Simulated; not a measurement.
# NaMo6: a trial structure relaxed, part 2 of 4

Aim: relax a trial structure of NaMo6 and see where it ends.

DFT PBE, scalar-relativistic, plane waves, PAW. Earlier steps stand in the parts before.

### Step 3. Coarse relaxation

Input file input.yaml:

```yaml
crystal:
  lattice:
    - [4.95078397, 0.0, 0.0]
    - [0.0, 4.95078397, 0.0]
    - [0.0, 0.0, 4.95078397]
  atoms:
    - { symbol: Na, position: [0.0, 0.0, 0.0] }
    - { symbol: Mo, position: [0.19872934, 0.5, 0.5] }
    - { symbol: Mo, position: [0.5, 0.80127066, 0.5] }
    - { symbol: Mo, position: [0.5, 0.19872934, 0.5] }
    - { symbol: Mo, position: [0.80127066, 0.5, 0.5] }
    - { symbol: Mo, position: [0.5, 0.5, 0.19872934] }
    - { symbol: Mo, position: [0.5, 0.5, 0.80127066] }
basis:
  ecutwfc: 420
kpoints:
  mp_grid: { grid: [4, 4, 4] }
hamiltonian:
  xc: pbe
scf:
  occupations: { method: gaussian, width: 0.1 }
  lower_state_search: "off"
output:
  forces: true
  stress: true
  eigenvalues: true
relax:
  adjacent_minimum: "off"
  f_tol: 0.04
  max_steps: 70
  cell: { stress_tol: 0.4 }
```

Command:

```
> dft run input.yaml --threads 1 --pin off --max-ram 2048MiB --backend cpu --events-out ev --progress --plain --runs-dir out
```

The program printed:

```text
Warning: RAYON_NUM_THREADS=1 ignored (pool sized by the plan → 1); use --threads N
Engine: dft, x86_64-unknown-linux-gnu
Pseudopotentials: kind: paw
Pseudopotential: Na, paw, valence charge 9, recommended cutoff 420 eV (normal), Na.paw
Pseudopotential: Mo, paw, valence charge 14, recommended cutoff 420 eV (normal), Mo.paw
Functional definition: PBE
  parameter kappa = 0.804
  parameter beta = 0.06672455060314922
  exchange = pbe_x(kappa = kappa, mu = beta*pi^2/3)
  correlation = pbe_c(beta = beta)
Crystal: 7 atoms, lattice volume = 121.345 Å³
Basis set: ecut = 420 eV, 2373 PW (Γ), exchange–correlation on 72×72×72 points (8 copies of the dense FFT grid, shifted against one another)
Bands: 56, of which v1, the nominal top of the filled ones, is band 47 counted from 1 (46 counted from 0)
Symmetry: 48 space group operations
Space group: Pm-3m (ITA 221), of the structure as read, at distance tolerance 5.0e-5 Å
k-points: 10 of 64
Non-local potential: Na, projectors of the file, l = 0: 3, l = 1: 2, l = 2: 1
Non-local potential: Mo, projectors of the file, l = 0: 3, l = 1: 2, l = 2: 2, l = 3: 1
PAW form: soft (Blöchl's): semilocal exchange-correlation on the pseudo side does not see the compensation charge
PAW one-centre angular grid: Na, 110 points (default); XC on 64 Gauss nodes
PAW one-centre angular grid: Mo, 590 points (default); XC on 64 Gauss nodes
Initial density: superposition of atomic densities (neutral atoms: chi_scale 0, normalization atom), corrected by the library's trained network
Initial wavefunctions: pseudopotential atomic-orbital guess
Functional: x = pbe(κ = 0.804, μ = 0.2195149727645171), c = pbe(β = 0.06672455060314922)
SCF iter   1: F=—  HF=-31182.181889 eV  |F-HF|=—  |Δ(HF+E_count)|=         —  Δρ=2.73e-2  dr2=6.79e-1  ethr=1.77e-3  ⟨swp⟩=6.5  Hψ=2259  notcnv=0
preconditioner: auto → LDOS  [metal: Δε(μ)=0.042 eV  Ē_g=5.746 eV  σ=0.100 eV  W_gap=0.23  n_scr=32 (ndim 8)  ℏωp=20.5 eV  f_vac=0.065  D(μ)=8.19/eV (n_scr^D=80)  β→1.0]
SCF iter   2: F=—  HF=-31182.173624 eV  |F-HF|=—  |Δ(HF+E_count)|=   8.27e-3  Δρ=1.16e-2  dr2=1.59e-1  ethr=7.31e-4  ⟨swp⟩=2.9  Hψ=1162  notcnv=0  defer=33
SCF iter   3: F=—  HF=-31182.159161 eV  |F-HF|=—  |Δ(HF+E_count)|=   1.45e-2  Δρ=3.84e-3  dr2=2.75e-2  ethr=1.71e-4  ⟨swp⟩=2.0  Hψ=1007  notcnv=0  defer=33
SCF iter   4: F=—  HF=-31182.155267 eV  |F-HF|=—  |Δ(HF+E_count)|=   3.89e-3  Δρ=1.60e-3  dr2=1.55e-3  ethr=2.96e-5  ⟨swp⟩=2.1  Hψ=834  notcnv=0  defer=33
SCF iter   5: F=—  HF=-31182.155678 eV  |F-HF|=—  |Δ(HF+E_count)|=   4.11e-4  Δρ=3.84e-4  dr2=1.61e-4  ethr=1.67e-6  ⟨swp⟩=2.7  Hψ=939  notcnv=0  defer=33
SCF iter   6: F=—  HF=-31182.155721 eV  |F-HF|=—  |Δ(HF+E_count)|=   4.36e-5  Δρ=9.72e-5  dr2=5.20e-6  ethr=1.73e-7  ⟨swp⟩=2.1  Hψ=815  notcnv=0  defer=33
SCF iter   7: F=—  HF=-31182.155515 eV  |F-HF|=—  |Δ(HF+E_count)|=   2.06e-4  Δρ=3.00e-5  dr2=6.06e-7  ethr=5.59e-9  ⟨swp⟩=2.0  Hψ=951  notcnv=0  defer=33
SCF iter   8: F=-31182.155515 eV  HF=-31182.155515 eV  |F-HF|=3.07e-8  |Δ(HF+E_count)|=   1.17e-7  Δρ=8.74e-6  dr2=7.09e-8  ethr=1.08e-10  ⟨swp⟩=11.3  Hψ=2543  notcnv=0
SCF 1 converged in 8 iterations: F = -31182.155515 eV  dr2 = 7.09e-8
relax step   1: F+E_penalty+E_count = -31182.15551532 eV  Δ(F+E_penalty+E_count) = +0.000e0 eV  max|allowed force component| = 1.313e1 eV/Å  Δτ_max = 0.0000 Å  P = +138.562 GPa  Ω = 121.345 Å³  (8 SCF iters, dr2 threshold 1.00e-7 eV, accepted)
Crystal: 7 atoms, lattice volume = 140.239 Å³
Basis set: ecut = 420 eV, 2777 PW (Γ), exchange–correlation on 72×72×72 points (8 copies of the dense FFT grid, shifted against one another)
Initial density: handed on by an earlier stage of this run
Initial wavefunctions: those handed on with the density
SCF iter   1: F=—  HF=-31197.169609 eV  |F-HF|=—  |Δ(HF+E_count)|=         —  Δρ=3.27e-2  dr2=4.36e0  ethr=3.10e-3  ⟨swp⟩=9.1  Hψ=2206  notcnv=0
preconditioner: auto → LDOS  [metal: Δε(μ)=0.003 eV  Ē_g=4.803 eV  σ=0.100 eV  W_gap=0.02  n_scr=32 (ndim 8)  ℏωp=19.1 eV  f_vac=0.057  D(μ)=7.64/eV (n_scr^D=80)  β→1.0]
SCF iter   2: F=—  HF=-31196.586017 eV  |F-HF|=—  |Δ(HF+E_count)|=   5.84e-1  Δρ=2.63e-2  dr2=1.86e0  ethr=3.10e-3  ⟨swp⟩=3.2  Hψ=1142  notcnv=0  defer=29
SCF iter   3: F=—  HF=-31196.305388 eV  |F-HF|=—  |Δ(HF+E_count)|=   2.81e-1  Δρ=6.08e-3  dr2=7.47e-2  ethr=2.00e-3  ⟨swp⟩=2.8  Hψ=1018  notcnv=0  defer=23
SCF iter   4: F=—  HF=-31196.296408 eV  |F-HF|=—  |Δ(HF+E_count)|=   8.98e-3  Δρ=2.16e-3  dr2=2.76e-3  ethr=8.04e-5  ⟨swp⟩=2.0  Hψ=859  notcnv=0  defer=23
SCF iter   5: F=—  HF=-31196.297392 eV  |F-HF|=—  |Δ(HF+E_count)|=   9.85e-4  Δρ=3.93e-4  dr2=1.01e-4  ethr=2.96e-6  ⟨swp⟩=2.4  Hψ=968  notcnv=0  defer=23
SCF iter   6: F=—  HF=-31196.297327 eV  |F-HF|=—  |Δ(HF+E_count)|=   6.53e-5  Δρ=9.69e-5  dr2=3.64e-6  ethr=1.08e-7  ⟨swp⟩=2.0  Hψ=952  notcnv=0  defer=23
SCF iter   7: F=-31196.297329 eV  HF=-31196.297329 eV  |F-HF|=1.83e-8  |Δ(HF+E_count)|=   2.14e-6  Δρ=2.02e-5  dr2=2.30e-7  ethr=7.53e-10  ⟨swp⟩=12.7  Hψ=2297  notcnv=0
the search or the solves at the SCF's close seem to have found levels that the self-consistency loop had missed (the run counts 1). By its estimate they hold under 1e-12 electrons; where the run keeps them, the occupations were computed again with them
SCF 2 converged in 7 iterations: F = -31196.297329 eV  dr2 = 2.30e-7
relax step   2: F+E_penalty+E_count = -31196.29732915 eV  Δ(F+E_penalty+E_count) = -1.414e1 eV  max|allowed force component| = 2.409e0 eV/Å  Δτ_max = 0.0514 Å  P = +72.126 GPa  Ω = 140.239 Å³  energy of the carried Pulay correction = -6.175e-3 eV  (7 SCF iters, dr2 threshold 7.00e-7 eV, accepted)
Crystal: 7 atoms, lattice volume = 160.843 Å³
Basis set: ecut = 420 eV, 3119 PW (Γ), exchange–correlation on 72×72×72 points (8 copies of the dense FFT grid, shifted against one another)
iter 1 solved again at ethr=6.71e-4 eV; its pass at ethr=3.10e-3 eV (dr2=6.24e-1 eV) is discarded
SCF iter   1: F=—  HF=-31203.211160 eV  |F-HF|=—  |Δ(HF+E_count)|=         —  Δρ=1.29e-2  dr2=6.25e-1  ethr=6.71e-4  ⟨swp⟩=1.0  Hψ=2826  notcnv=0
preconditioner: auto → LDOS  [insulator: Δε(μ)=0.109 eV  Ē_g=4.148 eV  σ=0.100 eV  W_gap=0.54  n_scr=32 (ndim 8)  ℏωp=17.8 eV  f_vac=0.106  D(μ)=6.15/eV (n_scr^D=56)  ε∞_Penn≈19.4  β→1.0]
SCF iter   2: F=—  HF=-31203.101725 eV  |F-HF|=—  |Δ(HF+E_count)|=   1.09e-1  Δρ=7.35e-3  dr2=1.34e-1  ethr=6.71e-4  ⟨swp⟩=3.4  Hψ=1097  notcnv=0
SCF iter   3: F=—  HF=-31203.089352 eV  |F-HF|=—  |Δ(HF+E_count)|=   1.24e-2  Δρ=1.87e-3  dr2=1.56e-2  ethr=1.44e-4  ⟨swp⟩=2.1  Hψ=977  notcnv=0  defer=26
SCF iter   4: F=—  HF=-31203.086534 eV  |F-HF|=—  |Δ(HF+E_count)|=   2.82e-3  Δρ=5.83e-4  dr2=9.00e-4  ethr=1.67e-5  ⟨swp⟩=2.0  Hψ=780  notcnv=0  defer=26
SCF iter   5: F=—  HF=-31203.086415 eV  |F-HF|=—  |Δ(HF+E_count)|=   1.19e-4  Δρ=1.39e-4  dr2=3.32e-5  ethr=9.67e-7  ⟨swp⟩=2.1  Hψ=812  notcnv=0  defer=26
SCF iter   6: F=—  HF=-31203.086510 eV  |F-HF|=—  |Δ(HF+E_count)|=   9.58e-5  Δρ=2.92e-5  dr2=1.02e-6  ethr=3.57e-8  ⟨swp⟩=2.0  Hψ=746  notcnv=0  defer=26
SCF iter   7: F=-31203.086512 eV  HF=-31203.086512 eV  |F-HF|=2.61e-8  |Δ(HF+E_count)|=   1.09e-6  Δρ=6.93e-6  dr2=5.11e-8  ethr=7.53e-10  ⟨swp⟩=8.7  Hψ=2185  notcnv=0
SCF 3 converged in 7 iterations: F = -31203.086512 eV  dr2 = 5.11e-8
relax step   3: F+E_penalty+E_count = -31203.08651160 eV  Δ(F+E_penalty+E_count) = -6.789e0 eV  max|allowed force component| = 1.434e0 eV/Å  Δτ_max = 0.0025 Å  P = +36.348 GPa  Ω = 160.843 Å³  energy of the carried Pulay correction = -1.197e-2 eV  (7 SCF iters, dr2 threshold 7.00e-7 eV, accepted)
[... from here on, the SCF cycles and remarks between the steps are left out ...]
relax step   4: F+E_penalty+E_count = -31206.41706618 eV  Δ(F+E_penalty+E_count) = -3.331e0 eV  max|allowed force component| = 7.154e-1 eV/Å  Δτ_max = 0.0063 Å  P = +14.034 GPa  Ω = 182.667 Å³  energy of the carried Pulay correction = -1.728e-2 eV  (8 SCF iters, dr2 threshold 7.00e-7 eV, accepted)
relax step   5: F+E_penalty+E_count = -31207.29874376 eV  Δ(F+E_penalty+E_count) = -8.817e-1 eV  max|allowed force component| = 3.322e-1 eV/Å  Δτ_max = 0.0060 Å  P = +2.777 GPa  Ω = 199.700 Å³  energy of the carried Pulay correction = -2.093e-2 eV  (8 SCF iters, dr2 threshold 7.00e-7 eV, accepted)
relax step   6: F+E_penalty+E_count = -31207.34615064 eV  Δ(F+E_penalty+E_count) = -4.741e-2 eV  max|allowed force component| = 2.120e-1 eV/Å  Δτ_max = 0.0029 Å  P = +0.105 GPa  Ω = 204.501 Å³  energy of the carried Pulay correction = -2.190e-2 eV  (7 SCF iters, dr2 threshold 7.00e-7 eV, accepted)
relax step   7: F+E_penalty+E_count = -31207.35219997 eV  Δ(F+E_penalty+E_count) = -6.049e-3 eV  max|allowed force component| = 6.799e-2 eV/Å  Δτ_max = 0.0060 Å  P = -0.059 GPa  Ω = 204.724 Å³  energy of the carried Pulay correction = -2.194e-2 eV  (6 SCF iters, dr2 threshold 7.00e-7 eV, accepted)
relax step   8: F+E_penalty+E_count = -31207.35285234 eV  Δ(F+E_penalty+E_count) = -6.524e-4 eV  max|allowed force component| = 1.075e-2 eV/Å  Δτ_max = 0.0029 Å  P = +0.021 GPa  Ω = 204.569 Å³  energy of the carried Pulay correction = -2.191e-2 eV  (6 SCF iters, dr2 threshold 2.89e-7 eV, accepted)
relax step   9: F+E_penalty+E_count = -31207.79167736 eV  Δ(F+E_penalty+E_count) = -4.388e-1 eV  max|allowed force component| = 2.617e-2 eV/Å  Δτ_max = 0.0000 Å  P = +3.390 GPa  Ω = 204.569 Å³  stress off target by 3.39e0 GPa  SCF on the basis re-selected at this cell (its energy is not comparable with the rows above)  (8 SCF iters)
relax step  10: F+E_penalty+E_count = -31207.87413795 eV  Δ(F+E_penalty+E_count) = -8.246e-2 eV  max|allowed force component| = 3.254e-3 eV/Å  Δτ_max = 0.0015 Å  P = +1.084 GPa  Ω = 210.603 Å³  energy of the carried Pulay correction = -8.417e-4 eV  (6 SCF iters, dr2 threshold 7.00e-7 eV, accepted)
relax step  11: F+E_penalty+E_count = -31207.88376028 eV  Δ(F+E_penalty+E_count) = -9.622e-3 eV  max|allowed force component| = 5.317e-3 eV/Å  Δτ_max = 0.0002 Å  P = -0.196 GPa  Ω = 214.367 Å³  energy of the carried Pulay correction = -1.440e-3 eV  (6 SCF iters, dr2 threshold 7.00e-7 eV, accepted)
Basis set: ecut = 420 eV, 4169 PW (Γ), exchange–correlation on 90×90×90 points (8 copies of the dense FFT grid, shifted against one another)
iter 1 solved again at ethr=2.35e-7 eV; its pass at ethr=3.10e-3 eV (dr2=2.18e-4 eV) is discarded
SCF iter   1: F=—  HF=-31207.881960 eV  |F-HF|=—  |Δ(HF+E_count)|=         —  Δρ=2.25e-4  dr2=1.35e-5  ethr=2.35e-7  ⟨swp⟩=3.5  Hψ=3468  notcnv=0
preconditioner: auto → LDOS  [metal: Δε(μ)=0.040 eV  Ē_g=3.040 eV  σ=0.100 eV  W_gap=0.22  n_scr=56 (ndim 8)  ℏωp=15.4 eV  f_vac=0.180  D(μ)=11.15/eV (n_scr^D=92)  β→1.0]
SCF iter   2: F=—  HF=-31207.884996 eV  |F-HF|=—  |Δ(HF+E_count)|=   3.04e-3  Δρ=4.18e-5  dr2=8.63e-6  ethr=1.45e-8  ⟨swp⟩=2.8  Hψ=1008  notcnv=0
SCF iter   3: F=—  HF=-31207.884982 eV  |F-HF|=—  |Δ(HF+E_count)|=   1.40e-5  Δρ=1.77e-5  dr2=1.15e-6  ethr=9.28e-9  ⟨swp⟩=2.0  Hψ=941  notcnv=0
SCF iter   4: F=—  HF=-31207.884840 eV  |F-HF|=—  |Δ(HF+E_count)|=   1.42e-4  Δρ=9.33e-6  dr2=6.46e-7  ethr=1.24e-9  ⟨swp⟩=2.0  Hψ=751  notcnv=0
SCF iter   5: F=—  HF=-31207.884841 eV  |F-HF|=—  |Δ(HF+E_count)|=   1.02e-6  Δρ=4.70e-6  dr2=9.94e-8  ethr=6.95e-10  ⟨swp⟩=2.0  Hψ=778  notcnv=0
SCF iter   6: F=-31207.884841 eV  HF=-31207.884841 eV  |F-HF|=1.11e-9  |Δ(HF+E_count)|=   5.45e-9  Δρ=1.09e-6  dr2=3.75e-9  ethr=4.82e-12  ⟨swp⟩=4.1  Hψ=2447  notcnv=0
SCF 12 converged in 6 iterations: F = -31207.884841 eV  dr2 = 3.75e-9
relax step  12: F+E_penalty+E_count = -31207.88484102 eV  Δ(F+E_penalty+E_count) = -1.081e-3 eV  max|allowed force component| = 5.174e-3 eV/Å  Δτ_max = 0.0000 Å  P = -0.205 GPa  Ω = 214.367 Å³  stress off target by 2.05e-1 GPa  SCF on the basis re-selected at this cell (its energy is not comparable with the rows above)  (6 SCF iters)
basis re-selected at this cell: Δ(F+E_penalty+E_count) = -1.081e-3 eV, ΔP = -0.009 GPa vs the last step (what re-selecting the basis moved, of the pressure what is left beyond the Pulay correction that the steps carried, after the strain that the cell walked since its last selection, with what the two solves' SCF thresholds leave and, on support functions, any second-order correction that the steps lacked; it is no measure of the basis error at this ecutwfc). The dense FFT grid was sized anew with the basis: this SCF ran on 45×45×45 points, the steps before it on 40×40×40, so part of this shift can come from that change (see relax.cell in the input reference). This SCF's stress stands 2.05e-1 GPa from its target on what of the cell is left free (relax.cell.stress_tol is 4.00e-1 GPa) and its largest allowed force component is 5.17e-3 eV/Å (relax.f_tol is 4.00e-2 eV/Å): within both
SCF converged after 6 iterations
Free energy (F): -31207.884841 eV
Harris-Foulkes:  -31207.884841 eV  (|F-HF|=1.11e-9)
Internal energy: -31207.829097 eV  (E = F + TS)
E sigma→0 (E₀):  -31207.856969 eV
Entropy (-TS):   -0.055744 eV (-7.963 meV/atom)
Fermi energy:    7.386215 eV
--- Per-component energies (eV) ---
  E_band       = -1584.622813
  E_kinetic    = 2770.865990
  E_local      = -12924.534115  (includes V_loc(G=0)·N_el)
  E_nonlocal   = 994.999230
  E_hartree    = 4948.216514
  E_xc         = -1127.321458
  E_vxc        = -1407.044198  (∫ρ·V_xc dr)
  E_paw        = -19478.938047  (= ΣΔE_a)
  E_vpaw       = -915.347441  (= ΣTr[D̂ρ^β])
  E_aug_tail   = 0.000235  (compensation charges beyond the density's cutoff)
  E_ewald      = -6391.117447
  E_smearing   = -0.055744  (= −TS)
  E_closure    = 0.000000  (closes the sum)
  Σ components = -31207.884841   (vs F -31207.884841, Δ=0.00e0)
--- Forces (eV/Å), atoms counted from 1 ---
  atom   1  Na     0.00000000     0.00000000     0.00000000
  atom   2  Mo     0.00517425    -0.00000000    -0.00000000
  atom   3  Mo    -0.00000000    -0.00517425    -0.00000000
  atom   4  Mo     0.00000000     0.00517425     0.00000000
  atom   5  Mo    -0.00517425     0.00000000     0.00000000
  atom   6  Mo     0.00000000     0.00000000     0.00517425
  atom   7  Mo    -0.00000000    -0.00000000    -0.00517425
  max |Σ_I F_I| component: 3.96e-17 eV/Å
--- Stress (GPa, compression-positive) ---
       -0.205031       0.000000       0.000000
        0.000000      -0.205031       0.000000
        0.000000       0.000000      -0.205031
  P = ⅓ Tr σ = -0.2050 GPa (-2.050 kbar)
--- Band table (eV; the first three rows and the last of 10) ---
  k-point 0: bands = ["-53.2191", "-53.0238", "-53.0238", "-52.5667", "-52.5667", "-52.5667", "-44.9027", "-28.8751", "-28.0145", "-28.0145", "-27.2809", "-27.2809", "-27.2809", "-27.0825", "-27.0825", "-27.0825", "-27.0788", "-27.0788", "-27.0788", "-26.4633", "-26.4633", "-26.4633", "-25.6929", "-25.6929", "-25.6929", "-16.8093", "-16.8093", "-16.8093", "2.0863", "3.9297", "4.4778", "4.4778", "4.4778", "5.4601", "5.4601", "5.9451", "5.9451", "5.9451", "6.0147", "6.0147", "6.0147", "6.0802", "7.1942", "7.1942", "7.8631", "7.8631", "7.8631", "8.2486", "8.2486", "8.2486", "8.4593", "8.4593", "8.4593", "9.7291", "9.8725", "9.8725"]
  k-point 1: bands = ["-53.1996", "-53.0510", "-53.0238", "-52.5667", "-52.5667", "-52.5590", "-44.9027", "-28.7941", "-28.1798", "-28.0145", "-27.2930", "-27.2930", "-27.1847", "-27.1841", "-27.1841", "-27.0825", "-27.0788", "-26.9182", "-26.9182", "-26.5182", "-26.5182", "-26.4633", "-25.7067", "-25.6849", "-25.6849", "-16.8093", "-16.8093", "-16.8093", "2.3687", "4.1606", "4.3026", "4.5701", "4.5701", "5.3610", "5.3610", "5.4829", "5.6680", "5.7673", "5.9404", "6.3171", "6.5976", "6.5976", "6.6031", "7.1895", "7.2604", "7.6618", "7.6618", "7.6733", "8.1103", "8.1103", "8.6545", "9.1094", "9.1094", "9.6751", "9.8713", "10.0160"]
  k-point 2: bands = ["-53.1694", "-53.0885", "-53.0238", "-52.5667", "-52.5667", "-52.5517", "-44.9027", "-28.6546", "-28.3848", "-28.0145", "-27.3089", "-27.3089", "-27.2105", "-27.2105", "-27.1068", "-27.0825", "-27.0788", "-26.7988", "-26.7988", "-26.6029", "-26.6029", "-26.4633", "-25.7210", "-25.6771", "-25.6771", "-16.8093", "-16.8093", "-16.8093", "2.7727", "3.9680", "4.5684", "4.7786", "4.7786", "4.9635", "4.9635", "5.5307", "5.6533", "5.8288", "5.8764", "6.1490", "6.4190", "6.8227", "6.9087", "6.9087", "6.9868", "7.2258", "7.4658", "7.4658", "8.1378", "8.1378", "9.0148", "9.3152", "9.8700", "10.1102", "10.1102", "10.1333"]
  k-point 9: bands = ["-53.0885", "-53.0885", "-53.0885", "-52.7099", "-52.4957", "-52.4957", "-44.9027", "-28.3677", "-28.3677", "-28.3677", "-27.4338", "-27.4338", "-27.4338", "-26.8441", "-26.8441", "-26.8441", "-26.7612", "-26.7612", "-26.7612", "-26.7096", "-26.7096", "-26.7096", "-26.4696", "-25.4451", "-25.4451", "-16.8093", "-16.8093", "-16.8093", "4.0497", "4.0497", "4.0497", "4.9189", "5.1985", "5.1985", "5.1985", "5.3315", "6.1343", "6.1343", "6.1343", "6.3743", "6.7789", "6.7789", "6.7789", "6.9034", "6.9034", "7.1449", "7.1449", "7.1449", "7.4743", "7.4743", "7.4743", "8.4669", "8.4669", "9.8723", "9.8723", "9.8723"]
--- Relaxed structure (10 steps of the walk, 10 accepted, 2 SCFs on fresh bases) ---
  F+E_penalty+E_count = -31207.88484102 eV   max|allowed force component| = 5.174e-3 eV/Å   (the final SCF, on the basis selected at the relaxed cell)
  cell:  # Å, volume = 214.3670 Å³
    - [5.984841643170007, -1.0536190965290327e-32, 5.6413697954342786e-33]
    - [-6.491738082077132e-33, 5.984841643170007, -6.419766481290782e-35]
    - [4.4858118288019364e-33, -6.419766481290782e-35, 5.984841643170007]
  atoms:
    - { symbol: Na, position: [2.9408042048407205e-19, -2.1882112802866866e-34, 1.2514060446130176e-20] }
    - { symbol: Mo, position: [0.1833488422663662, 0.5, 0.5] }
    - { symbol: Mo, position: [0.5, 0.8166511577336336, 0.5] }
    - { symbol: Mo, position: [0.5, 0.1833488422663662, 0.5] }
    - { symbol: Mo, position: [0.8166511577336336, 0.5, 0.5] }
    - { symbol: Mo, position: [0.5, 0.5, 0.1833488422663662] }
    - { symbol: Mo, position: [0.5, 0.5, 0.8166511577336336] }
```

Run time: 68 s. Hardware: 1 thread of Intel Xeon Platinum 8259CL at 2.50GHz (Skylake/Cascade Lake), shared host; peak memory 0.55 GiB.

Relaxation path:

```csv
step,E - E(step 1) (eV/cell),largest force component (eV/Å),pressure (GPa),volume (Å³)
1,0.0000,13.1288,138.56,121.35
2,-14.1418,2.4093,72.13,140.24
3,-20.9310,1.4335,36.35,160.84
4,-24.2616,0.7154,14.03,182.67
5,-25.1432,0.3322,2.78,199.70
6,-25.1906,0.2120,0.10,204.50
7,-25.1967,0.0680,-0.06,204.72
8,-25.1973,0.0108,0.02,204.57
9,-25.6362,0.0262,3.39,204.57
10,-25.7186,0.0033,1.08,210.60
11,-25.7282,0.0053,-0.20,214.37
12,-25.7293,0.0052,-0.21,214.37
```

Step 1 is the start. Steps 9, 12 each repeat the geometry before them on a plane-wave basis chosen anew, so the energy can jump there without any move.

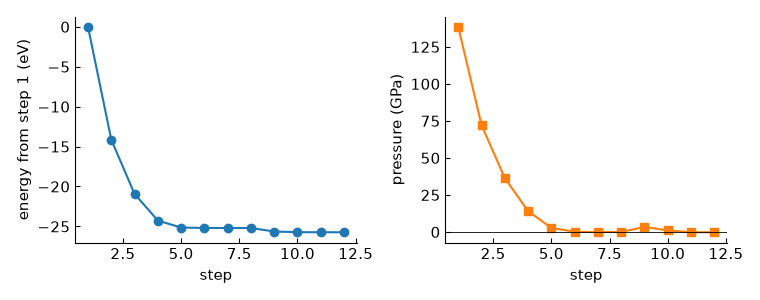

Energy and pressure along the relaxation.

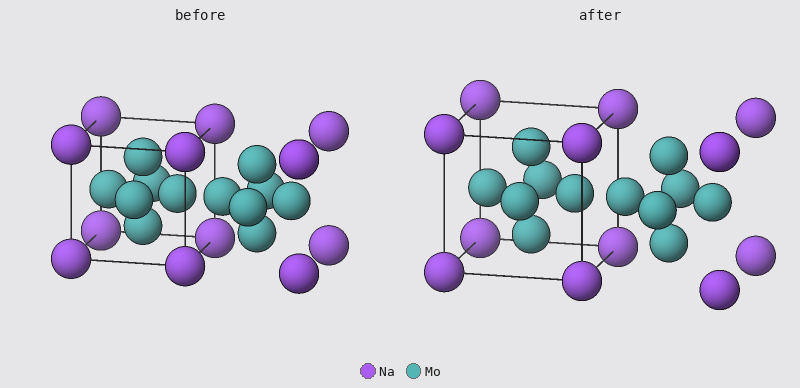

Before and after, at one scale.

|  | before | after | change |
| --- | --- | --- | --- |
| a (Å) | 4.951 | 5.985 | +20.9 % |
| b (Å) | 4.951 | 5.985 | +20.9 % |
| c (Å) | 4.951 | 5.985 | +20.9 % |
| volume (Å³/atom) | 17.34 | 30.62 | +76.7 % |
| shortest distance (Å) | 1.968 | 2.195 | +11.5 % |
| space group (0.01 Å) | Pm-3m | Pm-3m | same |

Forces and stress were held to the start's 48 operations: a distortion of lower symmetry was not tested.

[end of part 2 of 4]
